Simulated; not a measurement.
## Al₂O₃: single-point calculation

- system: Al₂O₃ (R-3c, 20 atoms in the cell)
- method: DFT, PBE, plane waves, PAW, no spin polarisation

The structure derives from a Materials Project entry. Figures and captions count atoms from 1; the log counts them from 0 in places.

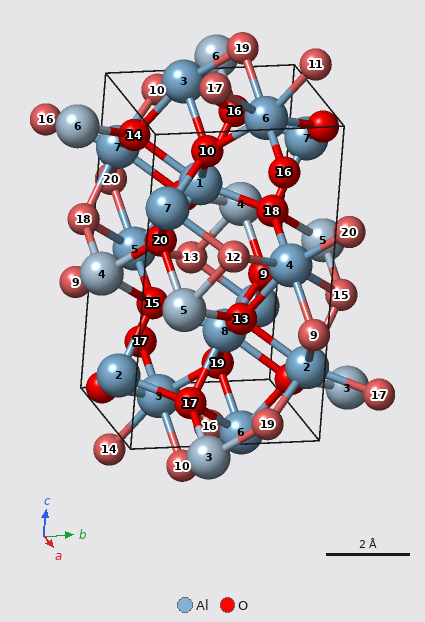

The structure (ball-and-stick view of the cell of the calculation, seen slightly off an axis; neighbours outside the cell are drawn fainter; atoms are numbered from 1 in the order of the input). Near neighbours in the crystal (not all of them lie inside the picture): Al has 6 O at 1.87 to 1.99 Å; O has 4 Al at 1.87 to 1.99 Å.

## Input
```yaml
crystal:
  lattice:
    - [-4.8085976108, 0.0, 0.0]
    - [-2.4042988054, -4.1643676875, 0.0]
    - [-2.4042988054, -1.3881225625, 8.7498234898]
  atoms:
    - { symbol: Al, position: [0.4260625533, 0.4260625533, 0.7218123402] }
    - { symbol: Al, position: [0.9260625533, 0.9260625533, 0.2218123402] }
    - { symbol: Al, position: [0.3239374467, 0.3239374467, 0.0281876598] }
    - { symbol: Al, position: [0.8239374467, 0.8239374467, 0.5281876598] }
    - { symbol: Al, position: [0.1760625533, 0.1760625533, 0.4718123402] }
    - { symbol: Al, position: [0.6760625533, 0.6760625533, 0.9718123402] }
    - { symbol: Al, position: [0.0739374467, 0.0739374467, 0.7781876598] }
    - { symbol: Al, position: [0.5739374467, 0.5739374467, 0.2781876598] }
    - { symbol: O, position: [0.1811628042, 0.875, 0.375] }
    - { symbol: O, position: [0.6811628042, 0.375, 0.875] }
    - { symbol: O, position: [0.625, 0.9311628042, 0.125] }
    - { symbol: O, position: [0.125, 0.4311628042, 0.625] }
    - { symbol: O, position: [0.875, 0.5688371958, 0.375] }
    - { symbol: O, position: [0.375, 0.0688371958, 0.875] }
    - { symbol: O, position: [0.5688371958, 0.1811628042, 0.375] }
    - { symbol: O, position: [0.0688371958, 0.6811628042, 0.875] }
    - { symbol: O, position: [0.9311628042, 0.3188371958, 0.125] }
    - { symbol: O, position: [0.4311628042, 0.8188371958, 0.625] }
    - { symbol: O, position: [0.3188371958, 0.625, 0.125] }
    - { symbol: O, position: [0.8188371958, 0.125, 0.625] }
  symmetry: { detect: false }
basis:
  ecutwfc: 420
  xc_grid: 2
kpoints:
  mp_grid: { grid: [3, 3, 3], shift: [0.0, 0.0, 0.0] }
hamiltonian:
  xc: pbe
scf:
  occupations: { method: gaussian, width: 0.02 }
  mixing: { preconditioner: ldos }
output:
  forces: true
  eigenvalues: true
  stress: true
```

Run on 8 threads of Intel Xeon, 189 GiB of memory available, shared host.

Run as:
```bash
dft run input.yaml --threads 8 --pin off --max-ram 14336MiB --backend cpu --events-out ev --progress --plain --runs-dir out
```

## Log
```
Engine: dft, x86_64-unknown-linux-gnu
Pseudopotentials: kind: paw
Pseudopotential: Al, paw, valence charge 3, recommended cutoff 420 eV (normal), Al.paw
Pseudopotential: O, paw, valence charge 6, recommended cutoff 420 eV (normal), O.paw
Functional definition: PBE
  parameter kappa = 0.804
  parameter beta = 0.06672455060314922
  exchange = pbe_x(kappa = kappa, mu = beta*pi^2/3)
  correlation = pbe_c(beta = beta)
Crystal: 20 atoms, lattice volume = 175.213 Å³
Basis set: ecut = 420 eV, 3407 PW (Γ), exchange–correlation on 72×72×128 points (8 copies of the dense FFT grid, shifted against one another)
Bands: 68, of which v1, the nominal top of the filled ones, is band 48 counted from 1 (47 counted from 0)
Symmetry: 1 space group operations
k-points: 14 of 27 (time reversal used)
Non-local potential: Al, projectors of the file, l = 0: 2, l = 1: 2, l = 2: 1
Non-local potential: O, projectors of the file, l = 0: 2, l = 1: 2, l = 2: 1
PAW form: soft (Blöchl's): semilocal exchange-correlation on the pseudo side does not see the compensation charge
PAW one-centre angular grid: Al, 110 points (default); XC on 64 Gauss nodes
PAW one-centre angular grid: O, 110 points (default); XC on 64 Gauss nodes
Initial density: superposition of atomic densities (neutral atoms: chi_scale 0, normalization atom), corrected by the library's trained network
Initial wavefunctions: pseudopotential atomic-orbital guess
Functional: x = pbe(κ = 0.804, μ = 0.2195149727645171), c = pbe(β = 0.06672455060314922)
SCF iter   1: F=—  HF=-11139.209185 eV  |F-HF|=—  |Δ(HF+E_count)|=         —  Δρ=1.63e-3  dr2=2.24e-3  ethr=1.77e-3  ⟨swp⟩=7.1  Hψ=4553  notcnv=0  defer=44
SCF iter   2: F=—  HF=-11139.213811 eV  |F-HF|=—  |Δ(HF+E_count)|=   4.63e-3  Δρ=1.06e-3  dr2=1.56e-3  ethr=2.33e-6  ⟨swp⟩=2.3  Hψ=1878  notcnv=0  defer=185
SCF iter   3: F=—  HF=-11139.213311 eV  |F-HF|=—  |Δ(HF+E_count)|=   5.00e-4  Δρ=4.52e-4  dr2=2.39e-4  ethr=1.62e-6  ⟨swp⟩=2.1  Hψ=1432  notcnv=0  defer=31
automatic band count: iteration 3 solves 57 bands in place of 68: the levels show a gap, and the empty bands left out lie too high to hold charge; the band table lists the bands solved (type scf.n_extra_bands for more)
SCF iter   4: F=—  HF=-11139.213283 eV  |F-HF|=—  |Δ(HF+E_count)|=   2.77e-5  Δρ=6.31e-5  dr2=5.05e-6  ethr=2.49e-7  ⟨swp⟩=2.3  Hψ=1317  notcnv=0  defer=31
SCF iter   5: F=—  HF=-11139.213011 eV  |F-HF|=—  |Δ(HF+E_count)|=   2.72e-4  Δρ=8.89e-6  dr2=9.08e-8  ethr=1.04e-10  ⟨swp⟩=7.6  Hψ=4059  notcnv=0
SCF iter   6: F=-11139.213011 eV  HF=-11139.213011 eV  |F-HF|=3.89e-8  |Δ(HF+E_count)|=   1.59e-7  Δρ=6.45e-6  dr2=6.04e-8  ethr=9.46e-11  ⟨swp⟩=2.9  Hψ=2910  notcnv=0
SCF 1 converged in 6 iterations: F = -11139.213011 eV  dr2 = 6.04e-8
  greatest PAW one-centre occupation: 0.858 electrons in one spin orbital (limit 2), on the O atom at site 14 (counted from 0), in its partial waves of l = 0
```

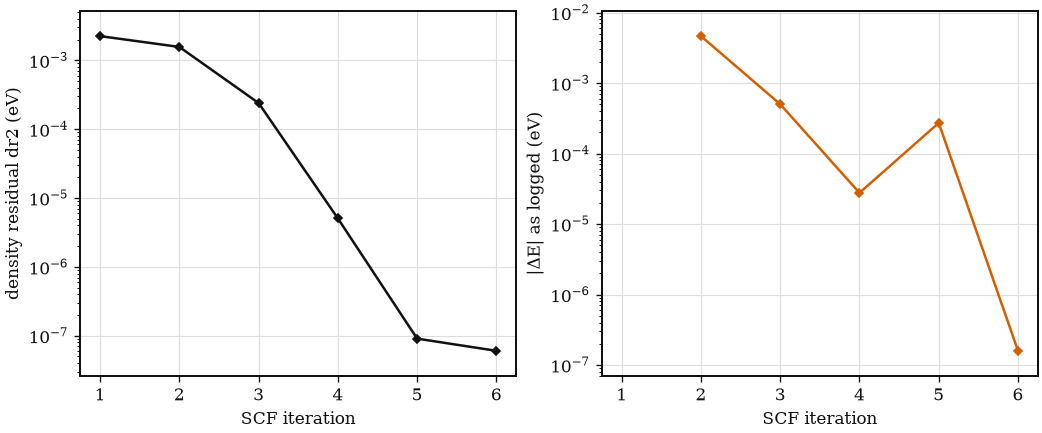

Convergence of the self-consistent field: density residual dr2 and size of the energy change against the SCF iteration. The residual falls at every step.

```
SCF converged after 6 iterations
Free energy (F): -11139.213011 eV
Harris-Foulkes:  -11139.213011 eV  (|F-HF|=3.89e-8)
Internal energy: -11139.213011 eV  (E = F + TS)
E sigma→0 (E₀):  -11139.213011 eV
Fermi energy:    10.284211 eV
--- Per-component energies (eV) ---
  E_band       = 105.880730
  E_kinetic    = 2356.726240
  E_local      = -4017.095227  (includes V_loc(G=0)·N_el)
  E_nonlocal   = 646.746010
  E_hartree    = 1487.701853
  E_xc         = -1224.590392
  E_vxc        = -1390.787908  (∫ρ·V_xc dr)
  E_paw        = -5641.956077  (= ΣΔE_a)
  E_vpaw       = -465.140611  (= ΣTr[D̂ρ^β])
  E_aug_tail   = 0.030286  (compensation charges beyond the density's cutoff)
  E_ewald      = -4746.775705
  E_smearing   = -0.000000  (= −TS)
  E_closure    = 0.000000  (closes the sum)
  Σ components = -11139.213011   (vs F -11139.213011, Δ=0.00e0)
--- Forces (eV/Å), atoms counted from 1 ---
  atom   1  Al     0.00002426     0.00003856    -0.00386119
  atom   2  Al    -0.00000599    -0.00001221    -0.00392641
  atom   3  Al     0.00002686    -0.00000745     0.00393110
  atom   4  Al    -0.00002979    -0.00000776     0.00385661
  atom   5  Al    -0.00003287     0.00001162    -0.00393685
  atom   6  Al    -0.00001234    -0.00002156    -0.00385387
  atom   7  Al    -0.00002979     0.00001014     0.00393240
  atom   8  Al     0.00001189     0.00001776     0.00385810
  atom   9  O     -0.00197129    -0.00002678     0.00004820
  atom  10  O     -0.00198549     0.00002441    -0.00004776
  atom  11  O     -0.00099732    -0.00172186    -0.00000363
  atom  12  O     -0.00101435    -0.00171823     0.00000963
  atom  13  O      0.00098518     0.00173076     0.00004602
  atom  14  O      0.00102200     0.00170506    -0.00004834
  atom  15  O      0.00100462    -0.00173375     0.00003539
  atom  16  O      0.00100892    -0.00171845    -0.00003396
  atom  17  O     -0.00100559     0.00173563    -0.00000071
  atom  18  O     -0.00099327     0.00168941    -0.00000224
  atom  19  O      0.00198704     0.00000202    -0.00000264
  atom  20  O      0.00200964     0.00000114     0.00000056
  max |Σ_I F_I| component: 2.33e-6 eV/Å
--- Stress (GPa, compression-positive) ---
        0.006599      -0.000006      -0.000009
       -0.000006       0.006701      -0.000010
       -0.000009      -0.000035      -0.027392
  P = ⅓ Tr σ = -0.0047 GPa (-0.047 kbar)
--- Band table (eV; the first three rows and the last of 14) ---
  k-point 0: bands = ["-11.6326", "-10.6807", "-10.6806", "-9.4210", "-9.1588", "-9.1588", "-9.0257", "-9.0256", "-9.0256", "-9.0256", "-8.8573", "-8.8573", "0.6269", "1.5886", "1.9035", "1.9035", "1.9870", "1.9871", "3.0678", "3.0678", "3.0678", "3.0678", "3.0747", "3.2040", "3.2040", "3.3624", "3.3625", "4.1857", "4.4736", "5.1872", "5.1872", "5.4421", "5.4422", "5.4422", "5.4422", "5.9879", "5.9879", "6.1265", "6.1265", "6.8995", "6.8995", "7.0081", "7.0081", "7.0081", "7.0081", "7.3289", "7.3289", "7.3584", "13.2100", "15.7165", "15.7165", "16.2827", "17.7507", "18.2308", "18.2308", "18.6436", "18.6436"]
  k-point 1: bands = ["-11.5166", "-11.1832", "-10.1050", "-9.6180", "-9.1431", "-9.1431", "-9.0968", "-9.0968", "-8.9457", "-8.9457", "-8.8818", "-8.8818", "0.9931", "1.6116", "1.6365", "2.0589", "2.0929", "2.0929", "2.3108", "2.4551", "2.4551", "2.7989", "3.4079", "3.4079", "3.6075", "3.6076", "4.3495", "4.4575", "4.6075", "4.7442", "4.9611", "4.9611", "5.4313", "5.4313", "5.7605", "6.0631", "6.0631", "6.2665", "6.2665", "6.7987", "6.8909", "6.8909", "6.9072", "6.9073", "7.1869", "7.1869", "7.3089", "7.3089", "13.7134", "14.7545", "16.2283", "16.3085", "17.6778", "17.7530", "18.7034", "18.7823", "18.7823"]
  k-point 2: bands = ["-11.1445", "-10.4687", "-10.2819", "-9.7213", "-9.7108", "-9.3582", "-9.3574", "-9.1443", "-9.1419", "-8.9513", "-8.9071", "-8.8464", "0.9868", "1.3449", "1.4041", "1.7788", "2.0707", "2.3847", "2.4333", "2.5275", "3.0913", "3.2917", "3.3389", "3.7064", "4.1513", "4.5786", "4.6249", "4.8533", "4.9559", "5.0409", "5.1747", "5.1882", "5.4122", "5.4610", "5.5497", "5.7880", "5.8376", "6.1068", "6.1602", "6.3925", "6.4035", "6.4524", "6.5401", "6.7528", "6.7879", "6.8583", "7.1624", "7.2039", "15.0821", "16.6040", "16.6767", "16.9483", "17.2886", "17.3969", "17.6691", "17.7533", "17.8129"]
  k-point 13: bands = ["-10.3720", "-10.3185", "-10.3184", "-10.2467", "-9.7094", "-9.5431", "-9.5431", "-9.2897", "-9.1657", "-8.9624", "-8.9624", "-8.8645", "1.5126", "1.6676", "1.6676", "1.8552", "2.2543", "2.2543", "2.2838", "2.3111", "2.9901", "3.4638", "3.4638", "3.5895", "3.7738", "3.8647", "3.8647", "4.5821", "4.7834", "5.3975", "5.3975", "5.5258", "5.6386", "5.7886", "5.7886", "5.9677", "6.1633", "6.1845", "6.1845", "6.3914", "6.3915", "6.5663", "6.5663", "6.6323", "6.9285", "7.0273", "7.0273", "7.1097", "16.4740", "16.4740", "16.4998", "16.5316", "16.6811", "17.0901", "17.0901", "17.5814", "17.5881"]
```

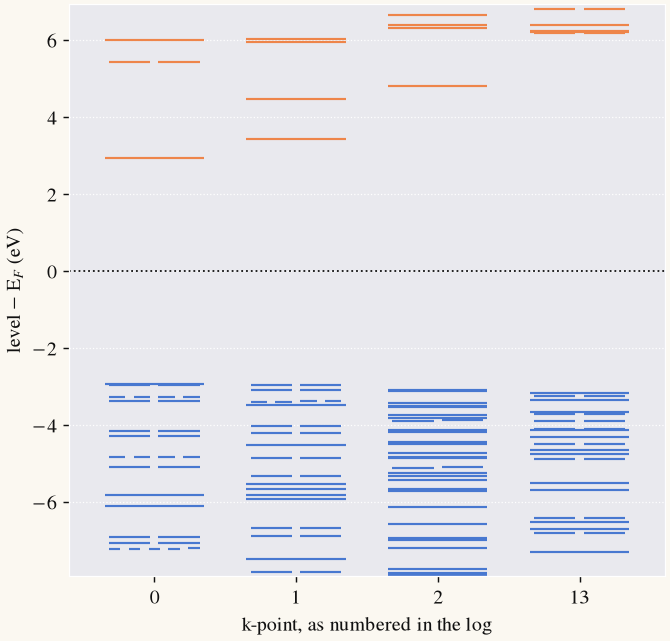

Kohn–Sham levels near the Fermi level (dotted) at the few k-points that the log prints; levels within 0.02 eV of each other stand side by side. Among these points the highest filled and lowest empty levels are 5.85 eV apart, which is the gap on the mesh.

## Results in brief

```tsv
quantity	value
outcome	converged
space group (tolerance 0.01 Å)	R-3c (167)
electrons treated	96
free energy	−11139.2130 eV
Fermi energy	10.284 eV
gap on the k-point mesh	5.85 eV
pressure	0.00 GPa
largest force (length of the vector)	0.004 eV/Å
wall time	2.8 s (CPU time 14 s)
peak memory	0.76 GiB
```

## Remarks

Settings chosen away from the usual ones: crystal.symmetry set to {"detect": false}; scf.mixing.preconditioner set to ldos.
